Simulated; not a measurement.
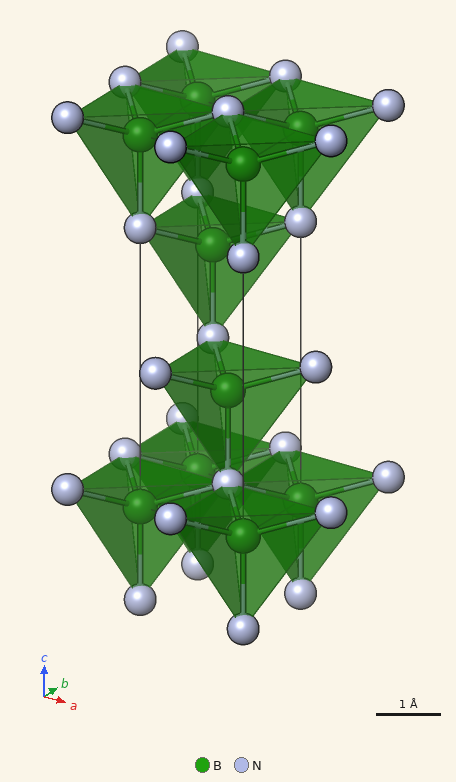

Figure 1. The structure (polyhedral view of the cell 3 times as large as that of the calculation, set on its symmetry axes, seen slightly off an axis; polyhedra are completed across the faces of the cell).

Single-point calculation of BN

The run: single-point calculation of BN (R3m, 2 atoms in the cell). Method and program: DFT PBE, scalar-relativistic, plane waves, PAW, PAW set soft_1, no spin polarisation.

The structure derives from a Materials Project entry. Figures and captions count atoms from 1; the log counts them from 0 in places.

**What the program printed**
```
Engine: dft, aarch64-unknown-linux-gnu
Pseudopotentials: kind: paw
Pseudopotential: B, paw, valence charge 3, recommended cutoff 420 eV (normal), [file]
Pseudopotential: N, paw, valence charge 5, recommended cutoff 420 eV (normal), [file]
Functional definition: PBE
  parameter kappa = 0.804
  parameter beta = 0.06672455060314922
  exchange = pbe_x(kappa = kappa, mu = beta*pi^2/3)
  correlation = pbe_c(beta = beta)
Crystal: 2 atoms, lattice volume = 11.424 Å³
Basis set: ecut = 520 eV, 319 PW (Γ), exchange–correlation on 40×40×40 points (8 copies of the dense FFT grid, shifted against one another)
Bands: 8, of which v1, the nominal top of the filled ones, is band 4 counted from 1 (3 counted from 0)
Symmetry: 6 space group operations
Space group: R3m (ITA 160), of the structure as read, at distance tolerance 2.3e-5 Å
k-points: 189 of 1728 (time reversal used)
Non-local potential: B, projectors of the file, l = 0: 2, l = 1: 2, l = 2: 1
Non-local potential: N, projectors of the file, l = 0: 2, l = 1: 2, l = 2: 1
PAW form: soft (Blöchl's): semilocal exchange-correlation on the pseudo side does not see the compensation charge
PAW one-centre angular grid: B, 110 points (default); XC on 64 Gauss nodes
PAW one-centre angular grid: N, 110 points (default); XC on 64 Gauss nodes
Initial density: superposition of atomic densities (chi_scale 0.1, normalization cell, long waves kept (reshape's long-wave potential 0.00 eV rms))
Initial wavefunctions: pseudopotential atomic-orbital guess
Functional: x = pbe(κ = 0.804, μ = 0.2195149727645171), c = pbe(β = 0.06672455060314922)
SCF iter   1: F=—  HF=-542.935659 eV  |F-HF|=—  |Δ(HF+E_count)|=         —  Δρ=1.54e-1  dr2=2.15e0  ethr=3.10e-3  ⟨swp⟩=4.3  Hψ=9674  notcnv=0
preconditioner: auto → none  [insulator: Δε(μ)=5.802 eV  Ē_g=20.820 eV  σ=0.050 eV  W_gap=1.00  n_scr=0 (ndim 8)  ℏωp=31.1 eV  f_vac=0.000  D(μ)=0.00/eV (n_scr^D=0)  ε∞_Penn≈3.2]
SCF iter   2: F=—  HF=-542.277846 eV  |F-HF|=—  |Δ(HF+E_count)|=   6.58e-1  Δρ=6.56e-2  dr2=2.67e-1  ethr=3.10e-3  ⟨swp⟩=2.0  Hψ=4495  notcnv=0
SCF iter   3: F=—  HF=-542.224875 eV  |F-HF|=—  |Δ(HF+E_count)|=   5.30e-2  Δρ=2.34e-2  dr2=3.72e-2  ethr=3.10e-3  ⟨swp⟩=3.0  Hψ=2820  notcnv=0
SCF iter   4: F=—  HF=-542.221489 eV  |F-HF|=—  |Δ(HF+E_count)|=   3.39e-3  Δρ=3.15e-3  dr2=3.88e-4  ethr=4.65e-4  ⟨swp⟩=3.0  Hψ=3024  notcnv=0
SCF iter   5: F=—  HF=-542.221644 eV  |F-HF|=—  |Δ(HF+E_count)|=   1.55e-4  Δρ=2.79e-4  dr2=4.03e-6  ethr=4.85e-6  ⟨swp⟩=2.0  Hψ=2155  notcnv=0
SCF iter   6: F=—  HF=-542.221647 eV  |F-HF|=—  |Δ(HF+E_count)|=   2.97e-6  Δρ=2.03e-5  dr2=1.18e-8  ethr=1.25e-9  ⟨swp⟩=6.8  Hψ=11022  notcnv=0
SCF iter   7: F=-542.221647 eV  HF=-542.221647 eV  |F-HF|=1.07e-10  |Δ(HF+E_count)|=   2.09e-8  Δρ=2.48e-6  dr2=4.02e-10  ethr=1.48e-10  ⟨swp⟩=4.3  Hψ=6842  notcnv=0
SCF 1 converged in 7 iterations: F = -542.221647 eV  dr2 = 4.02e-10
  greatest PAW one-centre occupation: 0.792 electrons in one spin orbital (limit 2), on the N atom at site 1 (counted from 0), in its partial waves of l = 0
SCF converged after 7 iterations
Free energy (F): -542.221647 eV
Harris-Foulkes:  -542.221647 eV  (|F-HF|=1.07e-10)
Internal energy: -542.221647 eV  (E = F + TS)
E sigma→0 (E₀):  -542.221647 eV
Fermi energy:    13.979164 eV
--- Per-component energies (eV) ---
  E_band       = 29.351414
  E_kinetic    = 185.637298
  E_local      = -155.690908  (includes V_loc(G=0)·N_el)
  E_nonlocal   = 42.405099
  E_hartree    = 48.278828
  E_xc         = -93.707023
  E_vxc        = -115.917478  (∫ρ·V_xc dr)
  E_paw        = -206.902777  (= ΣΔE_a)
  E_vpaw       = -23.640040  (= ΣTr[D̂ρ^β])
  E_aug_tail   = -0.000015  (compensation charges beyond the density's cutoff)
  E_ewald      = -362.242149
  E_smearing   = -0.000000  (= −TS)
  E_closure    = -0.000000  (closes the sum)
  Σ components = -542.221647   (vs F -542.221647, Δ=0.00e0)
--- Forces (eV/Å), atoms counted from 1 ---
  atom   1  B     -0.13985224    -0.13985224     0.13985224
  atom   2  N      0.13984596     0.13984596    -0.13984596
  max |Σ_I F_I| component: 6.29e-6 eV/Å
--- Stress (GPa, compression-positive) ---
       17.210131      13.474215     -13.474215
       13.474215      17.210131     -13.474215
      -13.474215     -13.474215      17.210131
  P = ⅓ Tr σ = 17.2101 GPa (172.101 kbar)
--- Band table (eV; the first three rows and the last of 189) ---
  k-point 0: bands = ["-8.9085", "11.6677", "11.6677", "11.7884", "20.3325", "20.3325", "20.9053", "23.1610"]
  k-point 1: bands = ["-8.7244", "10.9613", "11.4445", "11.4445", "20.6637", "20.6637", "20.8227", "23.8516"]
  k-point 2: bands = ["-8.1780", "8.9402", "10.9138", "10.9138", "20.8592", "21.4125", "21.4125", "25.1472"]
  k-point 188: bands = ["-3.4660", "2.4069", "5.7588", "7.0246", "21.6013", "24.4532", "26.7211", "28.1359"]
```

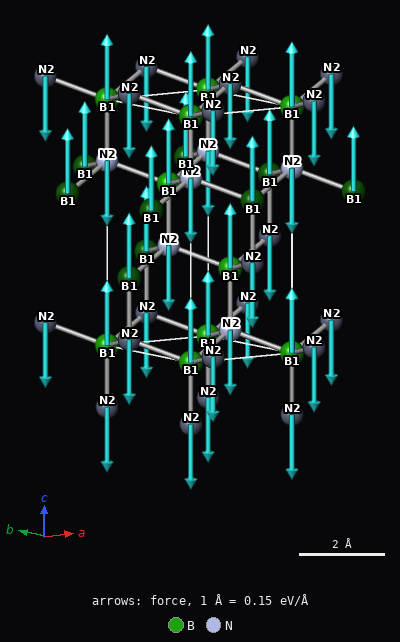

Figure 2. Forces on the atoms as teal arrows (ball-and-stick view of the cell 3 times as large as that of the calculation, set on its symmetry axes, seen at an oblique angle; neighbours outside the cell are drawn fainter; atoms are numbered from 1 in the order of the input). The largest act on B1 (0.24 eV/Å); N2 (0.24 eV/Å). The geometry is not a stationary point of this energy.

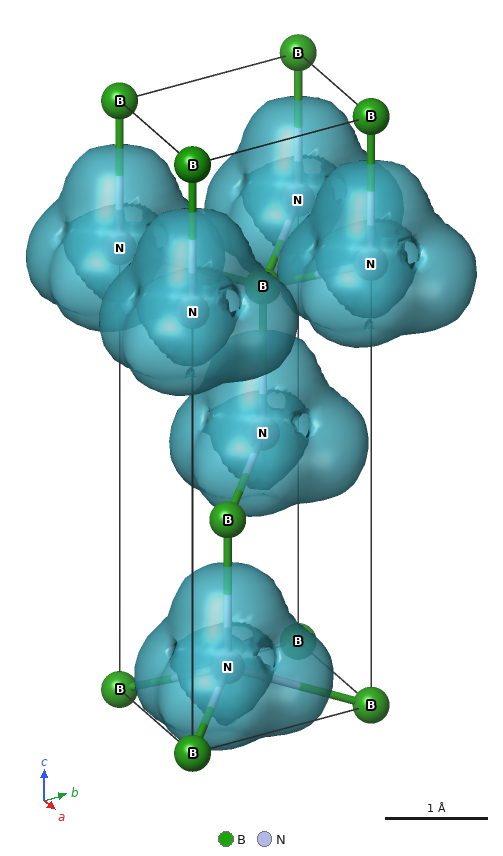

Figure 3. Isosurface of the electron localisation function at 0.7 (cyan), seen slightly off an axis. Only the valence region is drawn (cores and ρ < 0.01 e/Å³ removed). Sticks mark near contacts. The outline is the cell set on symmetry axes. Core electrons are frozen (PAW), so the fields are smoothed inside the atomic spheres.

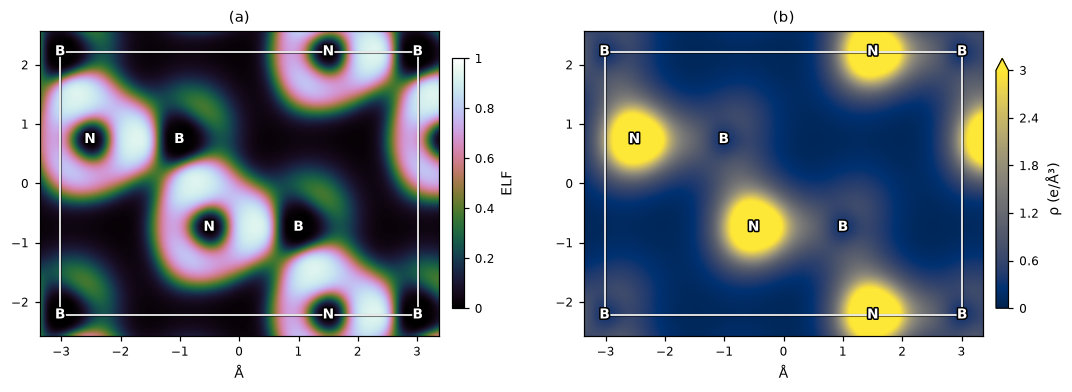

Figure 4. (a) ELF; (b) valence charge density (pseudo) on the (110) plane of the conventional cell. The section cuts through B and N sites. Away from the nuclei the density in this plane falls to 0.09 e/Å³ at its lowest.

The run was set up as follows.

**Input**
```yaml
crystal:
  lattice:
    - [0.0, 1.8116815943, 1.8116815943]
    - [1.8116815943, 0.0, 1.8116815943]
    - [1.7640947578, 1.7640947578, 0.0475868365]
  atoms:
    - { symbol: B, position: [0.0, 0.0, 0.0] }
    - { symbol: "N", position: [0.75, 0.75, 0.75] }
basis:
  ecutwfc: 520.0
kpoints:
  mp_grid: { grid: [12, 12, 12] }
hamiltonian:
  xc: pbe
  pseudopotentials: { kind: paw, paw: { folder: soft_1 } }
scf:
  occupations: { method: gaussian, width: 0.05 }
output:
  forces: true
  stress: true
  eigenvalues: true
  write_density: true
  write_potential: true
  elf: true
  volumetric_format: npy
```

Launched with:
```bash
dft run input.yaml --threads 1 --pin off --max-ram 2048MiB --backend cpu --events-out ev --progress --plain --runs-dir out
```

**Results in brief**

- outcome: converged
- space group (tolerance 0.01 Å): R3m (160)
- electrons treated: 8
- free energy: −542.2216 eV
- Fermi energy: 13.979 eV
- gap on the k-point mesh: 4.38 eV
- pressure: 17.21 GPa
- largest force (length of the vector): 0.242 eV/Å
- hardware: 1 thread of Arm Neoverse N1, 98 GiB of memory available, shared host
- wall time: 7.2 s
- peak memory: 0.29 GiB

**Remarks**

The cell is under a pressure of 17.2 GPa at this level, so it is not at its equilibrium volume.
